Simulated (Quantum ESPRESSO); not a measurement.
## Run report: CuPd, fields calculation (part 1 of 2)

- system: CuPd (2 atoms in the cell)
- method: Kohn-Sham DFT of a periodic cell, vdW-DF, GBRV 1.5 PBE, no spin polarisation (Quantum ESPRESSO 7.5)

The structure derives from an entry of the Crystallography Open Database.

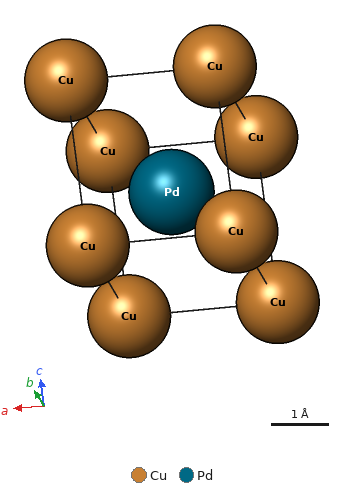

The input geometry (spheres-only view of the cell of the calculation, seen at an oblique angle). An atom can appear more than once, as a periodic image.

### Input
```
&CONTROL
  calculation = 'scf'
  prefix = 'pwscf'
  outdir = './tmp'
  pseudo_dir = './pseudo'
  tprnfor = .true.
  tstress = .true.
  disk_io = 'low'
/
&SYSTEM
  ibrav = 0
  nat = 2
  ntyp = 2
  ecutwfc = 45
  ecutrho = 360
  nbnd = 25
  input_dft = 'vdw-df'
  occupations = 'smearing'
  smearing = 'gaussian'
  degauss = 0.00367493
/
&ELECTRONS
  conv_thr = 4d-10
  electron_maxstep = 120
  mixing_beta = 0.5
/
ATOMIC_SPECIES
Cu    63.5460 cu_pbe_v1.2.uspp.F.UPF
Pd   106.4200 pd_pbe_v1.4.uspp.F.UPF
CELL_PARAMETERS angstrom
   2.6696380400    0.1145487000    0.1709563600
   0.1145487000    2.8200721900   -0.0867591400
   0.1709563600   -0.0867591400    3.4742897700
ATOMIC_POSITIONS crystal
Cu     0.9977835000    0.0012433800    0.0014679500
Pd     0.5022165000    0.4987566200    0.4985320500
K_POINTS automatic
10 9 8 0 0 0
```

### File pp_density.in
```
&INPUTPP
  prefix = 'pwscf'
  outdir = './tmp'
  filplot = 'density.dat'
  plot_num = 0
/
&PLOT
  nfile = 1
  filepp(1) = 'density.dat'
  iflag = 3
  output_format = 6
  fileout = 'density.cube'
/
```

### File pp_potential.in
```
&INPUTPP
  prefix = 'pwscf'
  outdir = './tmp'
  filplot = 'potential.dat'
  plot_num = 11
/
&PLOT
  nfile = 1
  filepp(1) = 'potential.dat'
  iflag = 3
  output_format = 6
  fileout = 'potential.cube'
/
```

### File pp_potential_ks.in
```
&INPUTPP
  prefix = 'pwscf'
  outdir = './tmp'
  filplot = 'potential_ks.dat'
  plot_num = 1
/
&PLOT
  nfile = 1
  filepp(1) = 'potential_ks.dat'
  iflag = 3
  output_format = 6
  fileout = 'potential_ks.cube'
/
```

Launched with:
```bash
OMP_NUM_THREADS=1 pw.x -in pw.in > pw.out
OMP_NUM_THREADS=1 pp.x -in pp_density.in > pp_density.out
OMP_NUM_THREADS=1 pp.x -in pp_potential.in > pp_potential.out
OMP_NUM_THREADS=1 pp.x -in pp_potential_ks.in > pp_potential_ks.out
```

### The program's output
```
This program is part of the open-source Quantum ESPRESSO suite
     for quantum simulation of materials; please cite
         "P. Giannozzi et al., J. Phys.:Condens. Matter 21 395502 (2009);
         "P. Giannozzi et al., J. Phys.:Condens. Matter 29 465901 (2017);
         "P. Giannozzi et al., J. Chem. Phys. 152 154105 (2020);
          URL
     in publications or presentations arising from this work. More details at

     IMPORTANT: XC functional enforced from input :
     Exchange-correlation= VDW-DF
                           (   1   4   4   0   1   0   0)
     Any further DFT definition will be discarded
     Please, verify this is what you really want

     G-vector sticks info
     --------------------
     sticks:   dense  smooth     PW     G-vecs:    dense   smooth      PW
     Sum         773     385    129                20213     7139    1335

     Using Slab Decomposition

     bravais-lattice index     =            0
     lattice parameter (alat)  =       5.0599  a.u.
     unit-cell volume          =     175.4900 (a.u.)^3
     number of atoms/cell      =            2
     number of atomic types    =            2
     number of electrons       =        35.00
     number of Kohn-Sham states=           25
     kinetic-energy cutoff     =      45.0000  Ry
     charge density cutoff     =     360.0000  Ry
     scf convergence threshold =      4.0E-10
     mixing beta               =       0.5000
     number of iterations used =            8  plain     mixing
     Exchange-correlation= VDW-DF
                           (   1   4   4   0   1   0   0)

     celldm(1)=   5.059851  celldm(2)=   0.000000  celldm(3)=   0.000000
     celldm(4)=   0.000000  celldm(5)=   0.000000  celldm(6)=   0.000000

     crystal axes: (cart. coord. in units of alat)
               a(1) = (   0.997042   0.042781   0.063848 )
               a(2) = (   0.042781   1.053226  -0.032402 )
               a(3) = (   0.063848  -0.032402   1.297559 )

     reciprocal axes: (cart. coord. in units 2 pi/alat)
               b(1) = (  1.008035 -0.042504 -0.050663 )
               b(2) = ( -0.042504  0.951986  0.025864 )
               b(3) = ( -0.050663  0.025864  0.773816 )

     PseudoPot. # 1 for Cu read from file:
     cu_pbe_v1.2.uspp.F.UPF
     Pseudo is Ultrasoft + core correction, Zval = 19.0
     Generated by new atomic code, or converted to UPF format
     Using radial grid of  867 points,  6 beta functions with:
                l(1) =   0
                l(2) =   0
                l(3) =   1
                l(4) =   1
                l(5) =   2
                l(6) =   2
     Q(r) pseudized with  8 coefficients,  rinner =    1.150   1.150   1.150
                                                       1.150   1.150

     PseudoPot. # 2 for Pd read from file:
     pd_pbe_v1.4.uspp.F.UPF
     Pseudo is Ultrasoft + core correction, Zval = 16.0
     Generated by new atomic code, or converted to UPF format
     Using radial grid of  887 points,  6 beta functions with:
                l(1) =   0
                l(2) =   0
                l(3) =   1
                l(4) =   1
                l(5) =   2
                l(6) =   2
     Q(r) pseudized with  8 coefficients,  rinner =    1.130   1.130   1.130
                                                       1.130   1.130

     atomic species   valence    mass     pseudopotential
     Cu               19.00    63.54600     Cu( 1.00)
     Pd               16.00   106.42000     Pd( 1.00)

     No symmetry found

   Cartesian axes

     site n.     atom                  positions (alat units)
         1        Cu     tau(   1) = (   0.9949792   0.0439482   0.0655708  )
         2        Pd     tau(   2) = (   0.5538986   0.5306350   0.6627795  )

     number of k points=   362  Gaussian smearing, width (Ry)=  0.0037

     Number of k-points >= 100: set verbosity='high' to print them.

     Dense  grid:    20213 G-vectors     FFT dimensions: (  32,  36,  40)

     Smooth grid:     7139 G-vectors     FFT dimensions: (  24,  24,  30)

     Initial potential from superposition of free atoms

     starting charge      33.5000, renormalised to      35.0000

     negative rho (up, down):  7.773E-02 0.000E+00

     %%%%%%%%%%%%%%%%%%%%%%%%%%%%%%%%%%%%%%%%%%%%%%%%%%%%%%%%%%%%%%%%%%%%%%%%
     %                                                                      %
     % You are using vdW-DF, which was implemented by the Thonhauser group. %
     % Please cite the following two papers that made this development      %
     % possible and the two reviews that describe the various versions:     %
     %                                                                      %
     %   T. Thonhauser et al., PRL 115, 136402 (2015).                      %
     %   T. Thonhauser et al., PRB 76, 125112 (2007).                       %
     %   K. Berland et al., Rep. Prog. Phys. 78, 066501 (2015).             %
     %   D.C. Langreth et al., J. Phys.: Condens. Matter 21, 084203 (2009). %
     %                                                                      %
     % If you are calculating stress with vdW-DF, please also cite:         %
     %                                                                      %
     %   R. Sabatini et al., J. Phys.: Condens. Matter 24, 424209 (2012).   %
     %                                                                      %
     %%%%%%%%%%%%%%%%%%%%%%%%%%%%%%%%%%%%%%%%%%%%%%%%%%%%%%%%%%%%%%%%%%%%%%%%

     %%%%%%%%%%%%%%%%%%%%%%%%%%%%%%%%%%%%%%%%%%%%%%%%%%%%%%%%%%%%%%%%%%%%%%%%
     %                                                                      %
     %  vdW-DF NEWS:                                                        %
     %                                                                      %
     %  * vdW-DF3 is now available. DOI: 10.1021/acs.jctc.0c00471           %
     %    use with input_dft = 'vdW-DF3-opt1' or 'vdW-DF3-opt2'             %
     %                                                                      %
     %  * Unscreened and range-separated hybrid vdW-DF-cx functionals       %
     %    DOI: 10.1063/1.4986522 and 10.1088/1361-648X/ac2ad2               %
     %    use with input_dft = 'vdW-DF-cx0'    and 'vdW-DF-ahcx'            %
     %  * Unscreened and range-separated hybrid vdW-DF2-b86r functionals    %
     %    DOI: 10.1063/1.4986522 and DOI: 10.1103/PhysRevX.12.041003        %
     %    use with input_dft = 'vdW-DF2-br0' and 'vdW-DF2-ahbr'             %
     %                                                                      %
     %%%%%%%%%%%%%%%%%%%%%%%%%%%%%%%%%%%%%%%%%%%%%%%%%%%%%%%%%%%%%%%%%%%%%%%%

     Starting wfcs are   25 randomized atomic wfcs

     Self-consistent Calculation

     iteration #  1     ecut=    45.00 Ry     beta= 0.50
     Davidson diagonalization with overlap
     ethr =  1.00E-02,  avg # of iterations =  4.6

     negative rho (up, down):  7.588E-02 0.000E+00

     total energy              =    -601.74922078 Ry
     estimated scf accuracy    <       4.13098597 Ry

     iteration #  2     ecut=    45.00 Ry     beta= 0.50
     Davidson diagonalization with overlap
     ethr =  1.00E-02,  avg # of iterations =  2.0

     negative rho (up, down):  7.745E-02 0.000E+00

     total energy              =    -603.12006018 Ry
     estimated scf accuracy    <       1.90317788 Ry

     iteration #  3     ecut=    45.00 Ry     beta= 0.50
     Davidson diagonalization with overlap
     ethr =  5.44E-03,  avg # of iterations =  1.9

     negative rho (up, down):  7.746E-02 0.000E+00

     total energy              =    -603.39749409 Ry
     estimated scf accuracy    <       0.03505105 Ry

     iteration #  4     ecut=    45.00 Ry     beta= 0.50
     Davidson diagonalization with overlap
     ethr =  1.00E-04,  avg # of iterations =  2.6

     negative rho (up, down):  7.759E-02 0.000E+00

     total energy              =    -603.40262170 Ry
     estimated scf accuracy    <       0.02670116 Ry

     iteration #  5     ecut=    45.00 Ry     beta= 0.50
     Davidson diagonalization with overlap
     ethr =  7.63E-05,  avg # of iterations =  1.1

     negative rho (up, down):  7.774E-02 0.000E+00

     total energy              =    -603.40577838 Ry
     estimated scf accuracy    <       0.00036450 Ry

     iteration #  6     ecut=    45.00 Ry     beta= 0.50
     Davidson diagonalization with overlap
     ethr =  1.04E-06,  avg # of iterations =  4.0

     negative rho (up, down):  7.781E-02 0.000E+00

     total energy              =    -603.40583572 Ry
     estimated scf accuracy    <       0.00007608 Ry

     iteration #  7     ecut=    45.00 Ry     beta= 0.50
     Davidson diagonalization with overlap
     ethr =  2.17E-07,  avg # of iterations =  2.0

     negative rho (up, down):  7.782E-02 0.000E+00

     total energy              =    -603.40584841 Ry
     estimated scf accuracy    <       0.00000575 Ry

     iteration #  8     ecut=    45.00 Ry     beta= 0.50
     Davidson diagonalization with overlap
     ethr =  1.64E-08,  avg # of iterations =  2.0

     negative rho (up, down):  7.782E-02 0.000E+00

     total energy              =    -603.40584956 Ry
     estimated scf accuracy    <       0.00000025 Ry

     iteration #  9     ecut=    45.00 Ry     beta= 0.50
     Davidson diagonalization with overlap
     ethr =  7.16E-10,  avg # of iterations =  2.0

     negative rho (up, down):  7.782E-02 0.000E+00

     total energy              =    -603.40584963 Ry
     estimated scf accuracy    <       0.00000004 Ry

     iteration # 10     ecut=    45.00 Ry     beta= 0.50
     Davidson diagonalization with overlap
     ethr =  1.23E-10,  avg # of iterations =  2.0

     negative rho (up, down):  7.782E-02 0.000E+00

     total energy              =    -603.40584964 Ry
     estimated scf accuracy    <          3.4E-09 Ry

     iteration # 11     ecut=    45.00 Ry     beta= 0.50
     Davidson diagonalization with overlap
     ethr =  9.60E-12,  avg # of iterations =  2.0

     negative rho (up, down):  7.782E-02 0.000E+00

     End of self-consistent calculation

     Number of k-points >= 100: set verbosity='high' to print the bands.

     the Fermi energy is    17.8385 ev

!    total energy              =    -603.40584964 Ry
     estimated scf accuracy    <          3.7E-10 Ry
     smearing contrib. (-TS)   =      -0.00013686 Ry
     internal energy E=F+TS    =    -603.40571278 Ry

     The total energy is F=E-TS. E is the sum of the following terms:
     one-electron contribution =    -320.28738491 Ry
     hartree contribution      =     186.77198736 Ry
     xc contribution           =     -71.25505801 Ry
     ewald contribution        =    -398.63525723 Ry

     convergence has been achieved in  11 iterations

     negative rho (up, down):  7.782E-02 0.000E+00

     Forces acting on atoms (cartesian axes, Ry/au):

     atom    1 type  1   force =     0.00477309   -0.00421339   -0.00707212
     atom    2 type  2   force =    -0.00477309    0.00421339    0.00707212

     Total force =     0.013457     Total SCF correction =     0.000001

     Computing stress (Cartesian axis) and pressure

     negative rho (up, down):  7.782E-02 0.000E+00
          total   stress  (Ry/bohr**3)                   (kbar)     P=      216.37
   0.00163781  -0.00054218  -0.00097585          240.93      -79.76     -143.55
  -0.00054218   0.00125851   0.00078250          -79.76      185.13      115.11
  -0.00097585   0.00078250   0.00151628         -143.55      115.11      223.05

=------------------------------------------------------------------------------=
   JOB DONE.
=------------------------------------------------------------------------------=
```

The Quantum ESPRESSO run behind this (2 atoms in its input) needed 6.4 min on one thread of Intel Xeon Platinum 8488C (Sapphire Rapids). The host was shared with other jobs.
